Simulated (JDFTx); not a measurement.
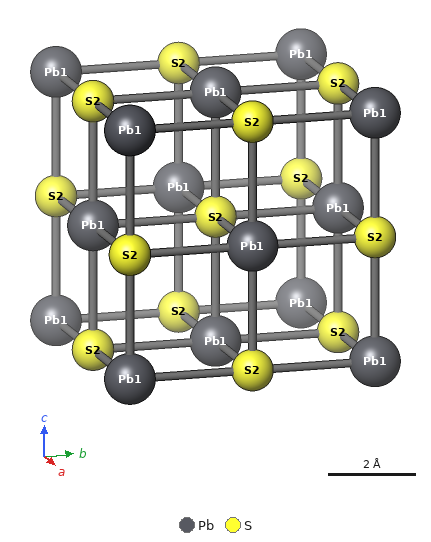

Fig. 1: The input geometry (ball-and-stick view of the cell 4 times as large as that of the calculation, set on its symmetry axes, seen slightly off an axis; atoms are numbered from 1 in the order of the input).

**Band-structure run, with input and output: PbS**

The run: band-structure run of PbS (Fm-3m, 2 atoms in the cell). Method and program: Kohn-Sham DFT of a periodic cell, r2SCAN, SG15-PBE-1.2, no spin polarisation (JDFTx 1.7.0 (patched build)).

The structure derives from an entry of the Crystallography Open Database.

Input file
```
lattice Face-Centered Cubic 11.2089105082
coords-type Lattice
ion Pb     0.0000000000     0.0000000000     0.0000000000 1
ion S      0.5000000000     0.5000000000     0.5000000000 1

ion-species pseudo/Pb.upf
ion-species pseudo/S.upf
elec-cutoff 40 320
elec-ex-corr mgga-x-r2scan mgga-c-r2scan
elec-smearing Fermi 0.0018374661
elec-n-bands 16
electronic-minimize nIterations 30 energyDiffThreshold 1e-06
davidson-band-ratio 1.3
forces-output-coords Cartesian
include path.kpoints
symmetries none
fix-electron-density run.$VAR

dump-name bands.$VAR
dump End Ecomponents EigStats BandEigs Kpoints Forces
```

File path.kpoints
```
kpoint +0.0000000000 +0.0000000000 +0.0000000000 0.020000000000
kpoint +0.0714285714 +0.0000000000 +0.0714285714 0.020000000000
kpoint +0.1428571429 +0.0000000000 +0.1428571429 0.020000000000
kpoint +0.2142857143 +0.0000000000 +0.2142857143 0.020000000000
kpoint +0.2857142857 +0.0000000000 +0.2857142857 0.020000000000
kpoint +0.3571428571 +0.0000000000 +0.3571428571 0.020000000000
kpoint +0.4285714286 +0.0000000000 +0.4285714286 0.020000000000
kpoint +0.5000000000 +0.0000000000 +0.5000000000 0.020000000000
kpoint +0.5000000000 +0.0833333333 +0.5833333333 0.020000000000
kpoint +0.5000000000 +0.1666666667 +0.6666666667 0.020000000000
kpoint +0.5000000000 +0.2500000000 +0.7500000000 0.020000000000
kpoint +0.4375000000 +0.3125000000 +0.7500000000 0.020000000000
kpoint +0.3750000000 +0.3750000000 +0.7500000000 0.020000000000
kpoint +0.3281250000 +0.3281250000 +0.6562500000 0.020000000000
kpoint +0.2812500000 +0.2812500000 +0.5625000000 0.020000000000
kpoint +0.2343750000 +0.2343750000 +0.4687500000 0.020000000000
kpoint +0.1875000000 +0.1875000000 +0.3750000000 0.020000000000
kpoint +0.1406250000 +0.1406250000 +0.2812500000 0.020000000000
kpoint +0.0937500000 +0.0937500000 +0.1875000000 0.020000000000
kpoint +0.0468750000 +0.0468750000 +0.0937500000 0.020000000000
kpoint +0.0000000000 +0.0000000000 +0.0000000000 0.020000000000
kpoint +0.0833333333 +0.0833333333 +0.0833333333 0.020000000000
kpoint +0.1666666667 +0.1666666667 +0.1666666667 0.020000000000
kpoint +0.2500000000 +0.2500000000 +0.2500000000 0.020000000000
kpoint +0.3333333333 +0.3333333333 +0.3333333333 0.020000000000
kpoint +0.4166666667 +0.4166666667 +0.4166666667 0.020000000000
kpoint +0.5000000000 +0.5000000000 +0.5000000000 0.020000000000
kpoint +0.5250000000 +0.4500000000 +0.5250000000 0.020000000000
kpoint +0.5500000000 +0.4000000000 +0.5500000000 0.020000000000
kpoint +0.5750000000 +0.3500000000 +0.5750000000 0.020000000000
kpoint +0.6000000000 +0.3000000000 +0.6000000000 0.020000000000
kpoint +0.6250000000 +0.2500000000 +0.6250000000 0.020000000000
kpoint +0.5625000000 +0.2500000000 +0.6875000000 0.020000000000
kpoint +0.5000000000 +0.2500000000 +0.7500000000 0.020000000000
kpoint +0.5000000000 +0.2916666667 +0.7083333333 0.020000000000
kpoint +0.5000000000 +0.3333333333 +0.6666666667 0.020000000000
kpoint +0.5000000000 +0.3750000000 +0.6250000000 0.020000000000
kpoint +0.5000000000 +0.4166666667 +0.5833333333 0.020000000000
kpoint +0.5000000000 +0.4583333333 +0.5416666667 0.020000000000
kpoint +0.5000000000 +0.5000000000 +0.5000000000 0.020000000000
kpoint +0.4791666667 +0.4791666667 +0.5416666667 0.020000000000
kpoint +0.4583333333 +0.4583333333 +0.5833333333 0.020000000000
kpoint +0.4375000000 +0.4375000000 +0.6250000000 0.020000000000
kpoint +0.4166666667 +0.4166666667 +0.6666666667 0.020000000000
kpoint +0.3958333333 +0.3958333333 +0.7083333333 0.020000000000
kpoint +0.3750000000 +0.3750000000 +0.7500000000 0.020000000000
kpoint +0.6250000000 +0.2500000000 +0.6250000000 0.020000000000
kpoint +0.5833333333 +0.1666666667 +0.5833333333 0.020000000000
kpoint +0.5416666667 +0.0833333333 +0.5416666667 0.020000000000
kpoint +0.5000000000 +0.0000000000 +0.5000000000 0.020000000000
```

Hardware: 1 thread of Arm Neoverse V2, 24 GiB of memory available, shared host.

Command:
```bash
jdftx -c 1 -i bands.in -o bands.out
```

The program's output
```
*************** JDFTx 1.7.0 (patched build) ***************

Input parsed successfully to the following command list (including defaults):
[... the input with its defaults ...]

---------- Initializing the Grid ----------
R =
[            0      5.60446      5.60446  ]
[      5.60446            0      5.60446  ]
[      5.60446      5.60446            0  ]
unit cell volume = 352.071
G =
[  -0.560553   0.560553   0.560553  ]
[   0.560553  -0.560553   0.560553  ]
[   0.560553   0.560553  -0.560553  ]
Minimum fftbox size, Smin = [  64  64  64  ]
Chosen fftbox size, S = [  64  64  64  ]

---------- Initializing tighter grid for wavefunction operations ----------
R =
[            0      5.60446      5.60446  ]
[      5.60446            0      5.60446  ]
[      5.60446      5.60446            0  ]
unit cell volume = 352.071
G =
[  -0.560553   0.560553   0.560553  ]
[   0.560553  -0.560553   0.560553  ]
[   0.560553   0.560553  -0.560553  ]
Minimum fftbox size, Smin = [  48  48  48  ]
Chosen fftbox size, S = [  48  48  48  ]

---------- Exchange Correlation functional ----------
Initialized LibXC exchange functional 'Re-regularized SCAN exchange by Furness et al'
Initialized LibXC correlation functional 'Re-regularized SCAN correlation by Furness et al'

---------- Setting up pseudopotentials ----------
Width of ionic core gaussian charges (only for fluid interactions / plotting) set to 0

Reading pseudopotential file 'pseudo/Pb.upf':
  'Pb' pseudopotential, 'PBE' functional
  Generated using ONCVPSP code by D. R. Hamann
  14 valence electrons, 0 orbitals, 8 projectors, 602 radial grid points, with lMax = 3
  Core radius for overlap checks: 3.09 bohrs.

Reading pseudopotential file 'pseudo/S.upf':
  'S' pseudopotential, 'PBE' functional
  Generated using ONCVPSP code by D. R. Hamann
  6 valence electrons, 0 orbitals, 4 projectors, 602 radial grid points, with lMax = 1
  Core radius for overlap checks: 1.63 bohrs.

Initialized 2 species with 2 total atoms.

Folded 50 k-points by 1x1x1 to 50 k-points.

---------- Setting up k-points, bands, fillings ----------
No reducable k-points.
Computing the number of bands and number of electrons
Calculating initial fillings.
nElectrons:  20.000000   nBands: 16   nStates: 50

----- Setting up reduced wavefunction bases (one per k-point) -----
average nbasis = 4255.680 , ideal nbasis = 4254.164

---------- Setting up ewald sum ----------
Optimum gaussian width for ewald sums = 2.545447 bohr.
Real space sum over 1331 unit cells with max indices [  5  5  5  ]
Reciprocal space sum over 2197 terms with max indices [  6  6  6  ]

---------- Allocating electronic variables ----------
Reading n from file 'run.n' ... done
Reading tau from file 'run.tau' ... done
Initializing wave functions:  (No orbitals for LCAO)  bandwidth-limited random numbers

----------- Band structure minimization -------------
Minimization will be done independently for each quantum number.

---- Minimization of quantum number:     0  [ +0.0000000 +0.0000000 +0.0000000 ]  0.040000000 ----
BandDavidson: Iter:   0  Eband: +0.361421150089162
BandDavidson: Iter:   1  Eband: +0.230252880333499  dEband: -1.311683e-01
BandDavidson: Iter:   2  Eband: +0.136320916308736  dEband: -9.393196e-02
BandDavidson: Iter:   3  Eband: +0.109784038471901  dEband: -2.653688e-02
[... 762 lines of inner loops ...]
BandDavidson: Iter:  14  Eband: +0.109805162371788  dEband: -1.802160e-06
BandDavidson: Iter:  15  Eband: +0.109804375892505  dEband: -7.864793e-07
BandDavidson: Converged (dEband<1.000000e-06)
	FillingsUpdate:  mu: +0.337423138  nElectrons: 20.000000

Dumping 'bands.eigStats' ...
	eMin: -0.290687 at state 49 ( [ +0.500000 +0.000000 +0.500000 ] spin 0 )
	HOMO: +0.323467 at state 26 ( [ +0.500000 +0.500000 +0.500000 ] spin 0 )
	mu  : +0.337423
	LUMO: +0.351378 at state 39 ( [ +0.500000 +0.500000 +0.500000 ] spin 0 )
	eMax: +0.808189 at state 49 ( [ +0.500000 +0.000000 +0.500000 ] spin 0 )
	HOMO-LUMO gap: +0.027911
	Optical gap  : +0.027911 at state 39 ( [ +0.500000 +0.500000 +0.500000 ] spin 0 )
Done!
```

Key numbers

| quantity | value |
| --- | --- |
| outcome | converged |
| space group (tolerance 0.01 Å) | Fm-3m (225) |
| electrons treated | 20 |
| gap on the band path | 0.76 eV |
| wall time | 2.7 min |
| peak memory | 0.13 GiB |

Notes

Points of doubt noted for this run: coarse mesh; metagga forces on grid. Spin–orbit coupling is left out, which matters for Pb.
